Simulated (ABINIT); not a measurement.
# Band structure of CsSnBr₃

CsSnBr₃ (space group Pm3̄m, No. 221); a = 5.839 Å. The bands below were calculated in ABINIT with the PBE functional (a plane-wave cutoff of 1034 eV). Dots are the computed points. Zero is the top of the valence band.

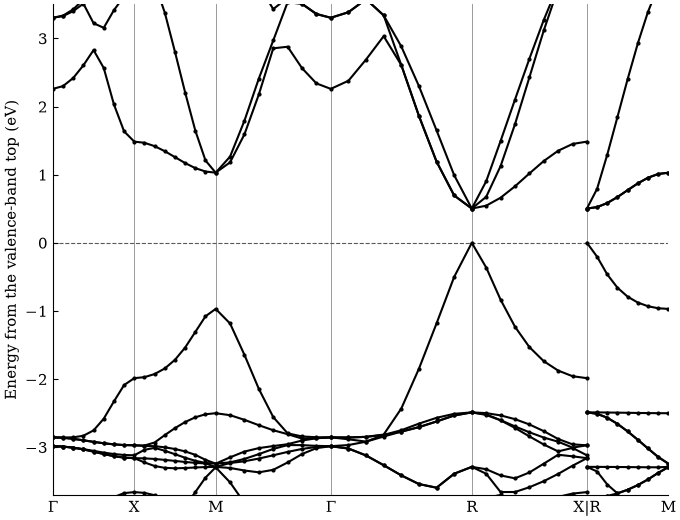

**Where on the path does the valence band peak?** At R.

**Where is the bottom of the conduction band?** At R.

**Is the gap on this path direct, and how large is it?** Direct, 0.50 eV.

No spin–orbit coupling is included, which for Sn changes the bands noticeably.

Wall times in the study that this comes from, which may hold more runs than are used here (ABINIT, PBE, CsSnBr3, 5 atoms, cutoff 38 Ha), all on 8 MPI ranks of Intel Xeon Platinum 8259CL at 2.50GHz (Skylake/Cascade Lake), shared host:

| run | k-mesh | wall time |
| --- | --- | --- |
| SCF | 4×4×4 | 2.6 min |
| bands | – | 4.3 min |

Each time is that of one step. Some steps read the files of earlier runs, which need not all be listed here.
